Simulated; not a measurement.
# Cost against accuracy in the optics of ZnInGaO4

Settings are changed, step by step, from a base run on ZnInGaO4.

Method: DFT, PBE, plane-wave PAW, default files, scalar-relativistic, independent-particle optical response without local fields.

## Step 1: The structure

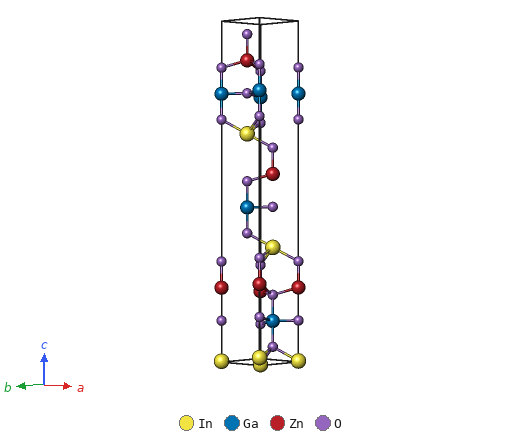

The cell as given, from a free direction (indium yellow, gallium blue, zinc red, oxygen purple). This picture shows the conventional cell, with its axes. Bonds to atoms that aren't drawn are left out. Some periodic images of atoms are drawn too.

Coordinates:

```cif
data_structure
_symmetry_space_group_name_H-M 'P 1'
_symmetry_Int_Tables_number 1
_cell_length_a 8.9268
_cell_length_b 8.9268
_cell_length_c 8.9268
_cell_angle_alpha 21.699
_cell_angle_beta 21.699
_cell_angle_gamma 21.699
_cell_volume 85.22
loop_
_atom_site_label
_atom_site_type_symbol
_atom_site_fract_x
_atom_site_fract_y
_atom_site_fract_z
_atom_site_occupancy
In1 In 0.00277 0.00277 0.00277 1
Ga2 Ga 0.78703 0.78703 0.78703 1
Zn3 Zn 0.21838 0.21838 0.21838 1
O4 O 0.86360 0.86360 0.86360 1
O5 O 0.12172 0.12172 0.12172 1
O6 O 0.71136 0.71136 0.71136 1
O7 O 0.29514 0.29514 0.29514 1
```

## Step 2: Spectrum

With the density converged, the vertical transitions are summed over the zone.

input.yaml reads:

```yaml
crystal:
  lattice:
    - [1.6803268679, 0.9701371695, 8.713405462]
    - [-1.6803268679, 0.9701371695, 8.713405462]
    - [0.0, -1.940274339, 8.713405462]
  atoms:
    - { symbol: In, position: [0.002768, 0.002768, 0.002768] }
    - { symbol: Ga, position: [0.787034, 0.787034, 0.787034] }
    - { symbol: Zn, position: [0.218382, 0.218382, 0.218382] }
    - { symbol: O, position: [0.863599, 0.863599, 0.863599] }
    - { symbol: O, position: [0.121717, 0.121717, 0.121717] }
    - { symbol: O, position: [0.711358, 0.711358, 0.711358] }
    - { symbol: O, position: [0.295143, 0.295143, 0.295143] }
kpoints:
  mp_grid: { grid: [8, 8, 8] }
scf:
  occupations: { method: fixed }
hamiltonian:
  xc: pbe
  pseudopotentials: { kind: paw }
output:
  optics:
    e_range: [0, 14]
    de: 0.05
    sigma: 0.1
    nscf_kmesh: { grid: [8, 8, 8] }
    bands: { spectra_wanted_up_to: 14 }
```

Run with:

```sh
dft run input.yaml --threads 4 --pin off --max-ram 8192MiB --backend cpu --events-out ev --progress --plain --runs-dir out
```

Numbers of over 12 decimals in the logs are rounded to 6 here.

The log of the run:

```text
[...]
Crystal: 7 atoms, lattice volume = 85.225 Å³
Basis set: ecut = 420 eV, 1667 PW (Γ), FFT grids on a1−a3, a2−a3, a3
Bands: 38, of which v1, the nominal top of the filled ones, is band 31 counted from 1 (30 counted from 0)
[...]
Space group: R3m (ITA 160), of the structure as read, at distance tolerance 4.4e-5 Å
k-points: 65 of 512 (time reversal used)
[...]
preconditioner: auto → Resta (q_TF=auto, 2.587 Å⁻¹)  ε∞=5.2  [insulator: Δε(μ)=1.125 eV  Ē_g=15.396 eV  n_scr=30 (ndim 8)  ℏωp=31.7 eV  f_vac=0.048  ε∞_Penn≈5.2]
[...]
SCF 1 converged in 14 iterations: F = -14971.080472 eV  dr2 = 1.39e-12
[...]
SCF converged after 14 iterations
Free energy (F): -14971.080472 eV
[...]
Fermi energy:    7.823402 eV
[...]
(head of the table of spectra)
# eps_inf(xx yy zz) = 4.808402 4.808402 4.855425
# eps_inf_bands = all
# eps_inf_summed_bands(xx yy zz) = 4.613091 4.613091 4.658006
# eps_inf_completed(xx yy zz) = 4.808402 4.808402 4.855425
# k_sum = mesh_cells
# eps2_relative_error = 0.0020
# eps_inf_relative_error = 0.0043
# f_sum_n_eff(xx yy zz) = 24.437194 24.437194 24.200791 of n_electrons = 62.000000
# f_sum_n_eff_momentum_only(xx yy zz) = 21.390733 21.390733 20.950517
# n_bands = 61
# n_bands_set_by = photon_energy
# valid_up_to_ev = 25.193437
# evaluated_top_ev = 45.800000
# all_electron_strengths = true
# band_completion = completed
# lanczos_steps = 7
# wanted_up_to_ev = 14.000000
# change_inside_cells = 0.0003 (estimated)
```

The job ended after 1.7 min (4 threads of Intel Xeon at 2.50GHz (Skylake/Cascade Lake), shared host; peak memory 1.6 GiB; 6.5 min of CPU time).

Read-outs, printed or worked out from the files:

| Property | Result |
| --- | --- |
| electronic dielectric constant ε∞, mean over x, y and z (by symmetry where fewer were run) | 4.824 |
| absorption onset, first axis (α over 10⁴ cm⁻¹, or the direct gap if that lies higher) | 1.174 eV |
| main peak of Im epsilon, first axis | 8.633 eV |
| photocurrent from vertical transitions in a film 500 nm thick on a perfect mirror (two passes), AM1.5G, no front reflection, all carriers collected | 38.42 mA/cm² |
| least direct gap on the mesh | 1.066 eV |
| bands summed | 61 |
| spectra valid up to | 25.19 eV |
| program's estimate of the k-sum error in Im epsilon | 0.2 % |
| electrons in the f-sum | 24.44 |

The Im ε has structure finer than the step of the table below, so its rows give means over 0.5 eV, whole bins alone (the curve runs from 0 to 14 eV). Peaks (eV: height): E ∥ x or y 6.95: 4.18, 8.65: 5.39, 11.65: 3.77; E ∥ z 5.45: 2.86, 7.60: 3.59, 9.25: 3.68, 9.90: 3.28, 11.30: 4.07, 12.85: 3.96, 13.55: 3.81.

The Im ε by photon energy; means over each step:

```csv
photon energy (eV),E ∥ x or y,E ∥ z
0.5,0,0
1.0,0.144,0.00695
1.5,0.552,0.354
2.0,0.579,1.41
2.5,0.858,1.66
3.0,1.31,1.72
3.5,1.72,1.71
4.0,1.81,1.75
4.5,1.87,1.93
5.0,2.16,2.17
5.5,2.52,2.69
6.0,2.39,2.44
6.5,2.84,2.74
7.0,3.84,3.02
7.5,3.67,3.37
8.0,3.65,3.23
8.5,4.62,2.65
9.0,4.10,3.16
9.5,3.73,3.16
10.0,3.18,2.81
10.5,3.25,2.76
11.0,3.27,3.27
11.5,3.65,3.64
12.0,3.21,3.34
12.5,3.12,3.27
13.0,3.18,3.40
13.5,2.83,3.52
```

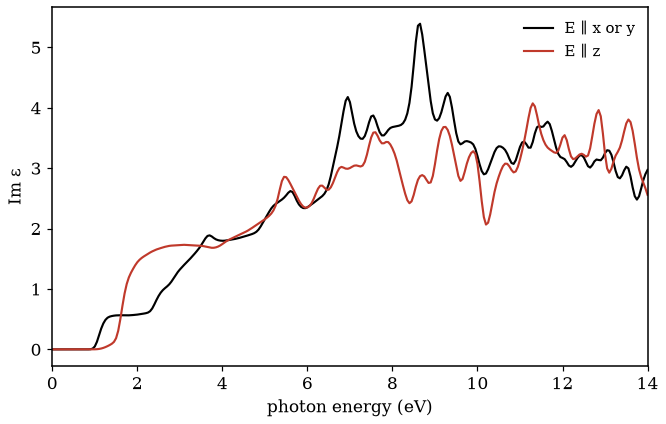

Im ε against photon energy.

## Step 3: Scissors of 0.4 eV

The gap is opened by hand; the transitions move up and the static response falls.

input.yaml: that of step 2 with these lines changed.

```diff
@@ -25,2 +25,3 @@
     sigma: 0.1
+    scissors: 0.4
     nscf_kmesh: { grid: [8, 8, 8] }
```

The log of the run:

```text
[...]
Crystal: 7 atoms, lattice volume = 85.225 Å³
Basis set: ecut = 420 eV, 1667 PW (Γ), FFT grids on a1−a3, a2−a3, a3
Bands: 38, of which v1, the nominal top of the filled ones, is band 31 counted from 1 (30 counted from 0)
[...]
k-points: 65 of 512 (time reversal used)
[...]
SCF 1 converged in 14 iterations: F = -14971.080472 eV  dr2 = 1.39e-12
[...]
SCF converged after 14 iterations
Free energy (F): -14971.080472 eV
[...]
Fermi energy:    7.823402 eV
[...]
(head of the table of spectra)
# eps_inf(xx yy zz) = 4.570653 4.570653 4.605068
# eps_inf_bands = all
# eps_inf_summed_bands(xx yy zz) = 4.370555 4.370555 4.403670
# eps_inf_completed(xx yy zz) = 4.570653 4.570653 4.605068
# k_sum = mesh_cells
# eps2_relative_error = 0.0020
# eps_inf_relative_error = 0.0044
# f_sum_n_eff(xx yy zz) = 24.033714 24.033714 23.835722 of n_electrons = 62.000000
# f_sum_n_eff_momentum_only(xx yy zz) = 21.140519 21.140519 20.727636
# n_bands = 60
# n_bands_set_by = photon_energy
# valid_up_to_ev = 23.544777
# evaluated_top_ev = 45.400000
# all_electron_strengths = true
# band_completion = completed
# lanczos_steps = 7
# wanted_up_to_ev = 14.000000
# change_inside_cells = 0.0003 (estimated)
```

The job ended after 93 s (4 threads; peak memory 1.6 GiB; 5.9 min of CPU time).

This step gave:

| Property | Result |
| --- | --- |
| electronic dielectric constant ε∞, mean over x, y and z (by symmetry where fewer were run) | 4.582 |
| absorption onset, first axis (α over 10⁴ cm⁻¹, or the direct gap if that lies higher) | 1.527 eV |
| main peak of Im epsilon, first axis | 9.033 eV |
| photocurrent from vertical transitions in a film 500 nm thick on a perfect mirror (two passes), AM1.5G, no front reflection, all carriers collected | 26.62 mA/cm² |
| least direct gap on the mesh | 1.466 eV |
| bands summed | 60 |
| spectra valid up to | 23.54 eV |
| electrons in the f-sum | 24.03 |

The Im ε, E ∥ x or y has structure finer than the step of the table below, so its rows give means over 0.5 eV, whole bins alone (the curve runs from 0 to 14 eV). Peaks (eV: height): base run 6.95: 4.18, 8.65: 5.39, 11.65: 3.77; scissors of 0.4 eV 7.35: 4.18, 9.05: 5.39, 12.05: 3.77.

The runs together, line E ∥ x or y. Im ε, E ∥ x or y against photon energy; means over each step:

```
photon energy (eV)  base run  scissors of 0.4 eV
               0.5         0                   0
               1.0     0.144              1.7e-5
               1.5     0.552               0.248
               2.0     0.579               0.561
               2.5     0.858               0.594
               3.0      1.31               0.955
               3.5      1.72                1.39
               4.0      1.81                1.78
               4.5      1.87                1.81
               5.0      2.16                1.89
               5.5      2.52                2.25
               6.0      2.39                2.52
               6.5      2.84                2.41
               7.0      3.84                3.09
               7.5      3.67                3.79
               8.0      3.65                3.69
               8.5      4.62                3.71
               9.0      4.10                4.80
               9.5      3.73                4.01
              10.0      3.18                3.58
              10.5      3.25                3.11
              11.0      3.27                3.26
              11.5      3.65                3.34
              12.0      3.21                3.65
              12.5      3.12                3.13
              13.0      3.18                3.12
              13.5      2.83                3.13
```

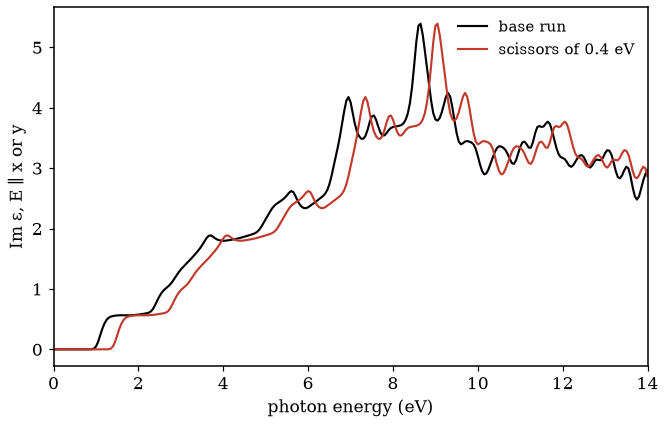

Im ε, E ∥ x or y against photon energy.

ε∞ goes from 4.82 to 4.58, the least direct gap goes from 1.07 to 1.47 eV, the onset goes from 1.17 to 1.53 eV and the main peak goes from 8.63 to 9.03 eV, at about the same cost.

## Step 4: Scissors of 0.8 eV

input.yaml: that of step 3 with these lines changed.

```diff
@@ -25,3 +25,3 @@
     sigma: 0.1
-    scissors: 0.4
+    scissors: 0.8
     nscf_kmesh: { grid: [8, 8, 8] }
```

The log of the run:

```text
[...]
Crystal: 7 atoms, lattice volume = 85.225 Å³
Basis set: ecut = 420 eV, 1667 PW (Γ), FFT grids on a1−a3, a2−a3, a3
Bands: 38, of which v1, the nominal top of the filled ones, is band 31 counted from 1 (30 counted from 0)
[...]
k-points: 65 of 512 (time reversal used)
[...]
SCF 1 converged in 14 iterations: F = -14971.080472 eV  dr2 = 1.39e-12
[...]
SCF converged after 14 iterations
Free energy (F): -14971.080472 eV
[...]
Fermi energy:    7.823402 eV
[...]
(head of the table of spectra)
# eps_inf(xx yy zz) = 4.374946 4.374946 4.398276
# eps_inf_bands = all
# eps_inf_summed_bands(xx yy zz) = 4.169434 4.169434 4.193433
# eps_inf_completed(xx yy zz) = 4.374946 4.374946 4.398276
# k_sum = mesh_cells
# eps2_relative_error = 0.0020
# eps_inf_relative_error = 0.0045
# f_sum_n_eff(xx yy zz) = 23.611107 23.611107 23.514434 of n_electrons = 62.000000
# f_sum_n_eff_momentum_only(xx yy zz) = 20.857455 20.857455 20.545695
# n_bands = 59
# n_bands_set_by = photon_energy
# valid_up_to_ev = 22.596545
# evaluated_top_ev = 45.500000
# all_electron_strengths = true
# band_completion = completed
# lanczos_steps = 7
# wanted_up_to_ev = 14.000000
# change_inside_cells = 0.0003 (estimated)
```

Elapsed: 95 s, on 4 threads; peak memory 1.6 GiB; 6 min of CPU time.

Read-outs, printed or worked out from the files:

* electronic dielectric constant ε∞, mean over x, y and z (by symmetry where fewer were run): 4.383
* absorption onset, first axis (α over 10⁴ cm⁻¹, or the direct gap if that lies higher): 1.900 eV
* main peak of Im epsilon, first axis: 9.433 eV
* photocurrent from vertical transitions in a film 500 nm thick on a perfect mirror (two passes), AM1.5G, no front reflection, all carriers collected: 16.19 mA/cm²
* least direct gap on the mesh: 1.866 eV
* bands summed: 59
* spectra valid up to: 22.60 eV
* electrons in the f-sum: 23.61

The Im ε, E ∥ x or y has structure finer than the step of the table below, so its rows give means over 1 eV, whole bins alone (the curve runs from 0 to 14 eV). Peaks (eV: height): base run 7.0: 4.18, 8.7: 5.39, 11.7: 3.77; scissors of 0.8 eV 7.8: 4.18, 9.4: 5.39, 12.4: 3.77.

The runs together, line E ∥ x or y. Table of Im ε, E ∥ x or y by photon energy; means over each step:

```csv
photon energy (eV),base run,scissors of 0.8 eV
1,0.207,0
2,0.611,0.320
3,1.30,0.694
4,1.83,1.47
5,2.17,1.84
6,2.48,2.31
7,3.60,2.57
8,3.78,3.75
9,4.35,4.06
10,3.25,4.00
11,3.36,3.23
12,3.32,3.44
13,3.08,3.19
```

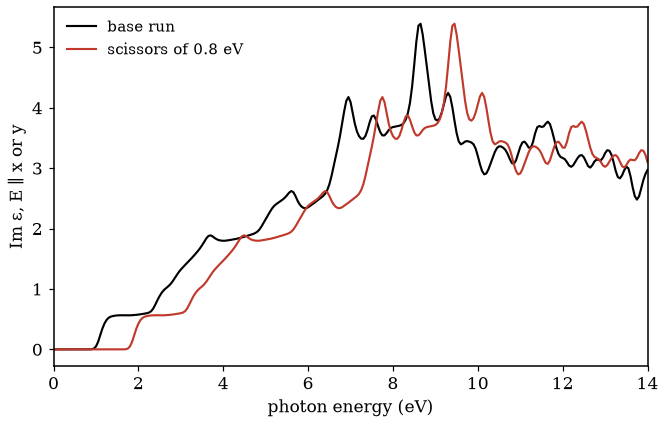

Im ε, E ∥ x or y against photon energy.

ε∞ goes from 4.82 to 4.38, the least direct gap goes from 1.07 to 1.87 eV, the onset goes from 1.17 to 1.90 eV and the main peak goes from 8.63 to 9.43 eV, at about the same cost.

## Step 5: Scissors of 1.2 eV

A scissors shift moves all empty bands up rigidly, as a cheap stand-in for the quasiparticle correction.

input.yaml: that of step 4 with these lines changed.

```diff
@@ -25,3 +25,3 @@
     sigma: 0.1
-    scissors: 0.8
+    scissors: 1.2
     nscf_kmesh: { grid: [8, 8, 8] }
```

The log of the run:

```text
[...]
Crystal: 7 atoms, lattice volume = 85.225 Å³
Basis set: ecut = 420 eV, 1667 PW (Γ), FFT grids on a1−a3, a2−a3, a3
Bands: 38, of which v1, the nominal top of the filled ones, is band 31 counted from 1 (30 counted from 0)
[...]
k-points: 65 of 512 (time reversal used)
[...]
SCF 1 converged in 14 iterations: F = -14971.080472 eV  dr2 = 1.39e-12
[...]
SCF converged after 14 iterations
Free energy (F): -14971.080472 eV
[...]
Fermi energy:    7.823402 eV
[...]
(head of the table of spectra)
# eps_inf(xx yy zz) = 4.207676 4.207676 4.222812
# eps_inf_bands = all
# eps_inf_summed_bands(xx yy zz) = 3.997042 3.997042 4.013895
# eps_inf_completed(xx yy zz) = 4.207676 4.207676 4.222812
# k_sum = mesh_cells
# eps2_relative_error = 0.0020
# eps_inf_relative_error = 0.0046
# f_sum_n_eff(xx yy zz) = 23.200403 23.200403 23.182911 of n_electrons = 62.000000
# f_sum_n_eff_momentum_only(xx yy zz) = 20.579514 20.579514 20.349302
# n_bands = 58
# n_bands_set_by = photon_energy
# valid_up_to_ev = 22.574047
# evaluated_top_ev = 45.400000
# all_electron_strengths = true
# band_completion = completed
# lanczos_steps = 7
# wanted_up_to_ev = 14.000000
# change_inside_cells = 0.0004 (estimated)
```

Elapsed: 97 s, on 4 threads; peak memory 1.7 GiB.

This step gave:

```
electronic dielectric constant ε∞, mean over x, y and z (by symmetry where fewer were run)                                                          : 4.213
absorption onset, first axis (α over 10⁴ cm⁻¹, or the direct gap if that lies higher)                                                               : 2.281 eV
main peak of Im epsilon, first axis                                                                                                                 : 9.833 eV
photocurrent from vertical transitions in a film 500 nm thick on a perfect mirror (two passes), AM1.5G, no front reflection, all carriers collected : 8.804 mA/cm²
least direct gap on the mesh                                                                                                                        : 2.266 eV
bands summed                                                                                                                                        : 58
spectra valid up to                                                                                                                                 : 22.57 eV
electrons in the f-sum                                                                                                                              : 23.20
```

The Im ε, E ∥ x or y has structure finer than the step of the table below, so its rows give means over 1 eV, whole bins alone (the curve runs from 0 to 14 eV). Peaks (eV: height): base run 7.0: 4.18, 8.7: 5.39, 11.7: 3.77; scissors of 1.2 eV 8.2: 4.18, 9.8: 5.39, 12.8: 3.77.

The runs together, line E ∥ x or y. Im ε, E ∥ x or y against photon energy; means over each step:

```csv
photon energy (eV),base run,scissors of 1.2 eV
1,0.207,0
2,0.611,0.0970
3,1.30,0.571
4,1.83,1.13
5,2.17,1.78
6,2.48,2.04
7,3.60,2.46
8,3.78,3.39
9,4.35,3.68
10,3.25,4.39
11,3.36,3.40
12,3.32,3.28
13,3.08,3.41
```

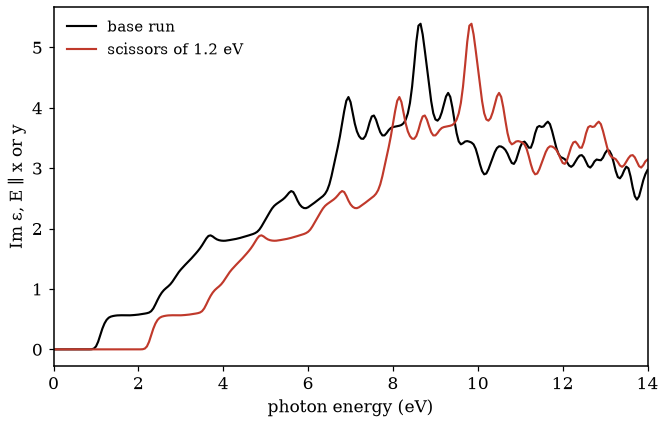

Im ε, E ∥ x or y against photon energy.

ε∞ goes from 4.82 to 4.21, the least direct gap goes from 1.07 to 2.27 eV, the onset goes from 1.17 to 2.28 eV and the main peak goes from 8.63 to 9.83 eV, at about the same cost.

## Step 6: Scissors of 1.6 eV

input.yaml: that of step 5 with these lines changed.

```diff
@@ -25,3 +25,3 @@
     sigma: 0.1
-    scissors: 1.2
+    scissors: 1.6
     nscf_kmesh: { grid: [8, 8, 8] }
```

The log of the run:

```text
[...]
Crystal: 7 atoms, lattice volume = 85.225 Å³
Basis set: ecut = 420 eV, 1667 PW (Γ), FFT grids on a1−a3, a2−a3, a3
Bands: 38, of which v1, the nominal top of the filled ones, is band 31 counted from 1 (30 counted from 0)
[...]
k-points: 65 of 512 (time reversal used)
[...]
SCF 1 converged in 14 iterations: F = -14971.080472 eV  dr2 = 1.39e-12
[...]
SCF converged after 14 iterations
Free energy (F): -14971.080472 eV
[...]
Fermi energy:    7.823402 eV
[...]
(head of the table of spectra)
# eps_inf(xx yy zz) = 4.062036 4.062036 4.070238
# eps_inf_bands = all
# eps_inf_summed_bands(xx yy zz) = 3.845355 3.845355 3.857628
# eps_inf_completed(xx yy zz) = 4.062036 4.062036 4.070238
# k_sum = mesh_cells
# eps2_relative_error = 0.0020
# eps_inf_relative_error = 0.0048
# f_sum_n_eff(xx yy zz) = 22.759849 22.759849 22.854611 of n_electrons = 62.000000
# f_sum_n_eff_momentum_only(xx yy zz) = 20.279290 20.279290 20.150515
# n_bands = 57
# n_bands_set_by = photon_energy
# valid_up_to_ev = 22.762488
# evaluated_top_ev = 45.350000
# all_electron_strengths = true
# band_completion = completed
# lanczos_steps = 7
# wanted_up_to_ev = 14.000000
# change_inside_cells = 0.0004 (estimated)
```

It took 94 s on 4 threads; peak memory 1.6 GiB.

Numbers from this step:

| Property | Result |
| --- | --- |
| electronic dielectric constant ε∞, mean over x, y and z (by symmetry where fewer were run) | 4.065 |
| absorption onset, first axis (α over 10⁴ cm⁻¹, or the direct gap if that lies higher) | 2.667 eV |
| main peak of Im epsilon, first axis | 10.23 eV |
| photocurrent from vertical transitions in a film 500 nm thick on a perfect mirror (two passes), AM1.5G, no front reflection, all carriers collected | 4.058 mA/cm² |
| least direct gap on the mesh | 2.666 eV |
| bands summed | 57 |
| spectra valid up to | 22.76 eV |
| electrons in the f-sum | 22.76 |

The Im ε, E ∥ x or y has structure finer than the step of the table below, so its rows give means over 0.5 eV, whole bins alone (the curve runs from 0 to 14 eV). Peaks (eV: height): base run 6.95: 4.18, 8.65: 5.39, 11.65: 3.77; scissors of 1.6 eV 8.55: 4.18, 10.25: 5.39, 13.25: 3.77.

The runs together, line E ∥ x or y. Im ε, E ∥ x or y against photon energy; means over each step:

```csv
photon energy (eV),base run,scissors of 1.6 eV
0.5,0,0
1.0,0.144,0
1.5,0.552,0
2.0,0.579,0
2.5,0.858,0.0593
3.0,1.31,0.523
3.5,1.72,0.572
4.0,1.81,0.769
4.5,1.87,1.22
5.0,2.16,1.64
5.5,2.52,1.83
6.0,2.39,1.85
6.5,2.84,2.07
7.0,3.84,2.49
7.5,3.67,2.41
8.0,3.65,2.66
8.5,4.62,3.80
9.0,4.10,3.66
9.5,3.73,3.63
10.0,3.18,4.33
10.5,3.25,4.33
11.0,3.27,3.85
11.5,3.65,3.28
12.0,3.21,3.19
12.5,3.12,3.25
13.0,3.18,3.58
13.5,2.83,3.34
```

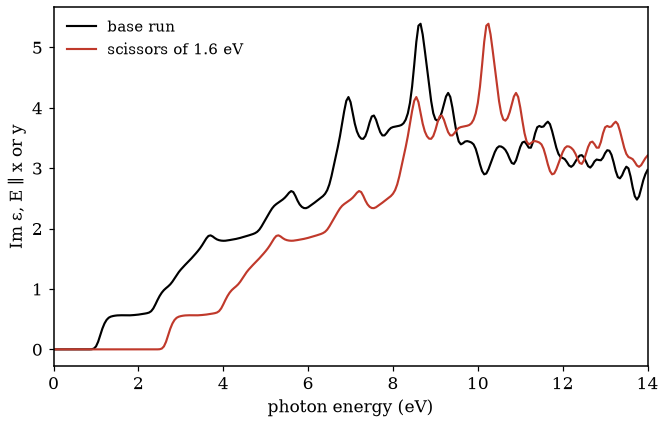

Im ε, E ∥ x or y, plotted against photon energy.

ε∞ goes from 4.82 to 4.06, the least direct gap goes from 1.07 to 2.67 eV, the onset goes from 1.17 to 2.67 eV and the main peak goes from 8.63 to 10.2 eV, at about the same cost.

(Part 1 of 2 ends here.)

[Logs are printed without paths, hosts, clocks, repeated set-up lines and the standing remarks that a program may print on its own settings, such as how far it seeks lower states.]

[Hosts, paths, dates, database ids (printed as entryN), source tags and the programs' standing remarks are cut or masked in the printed files.]
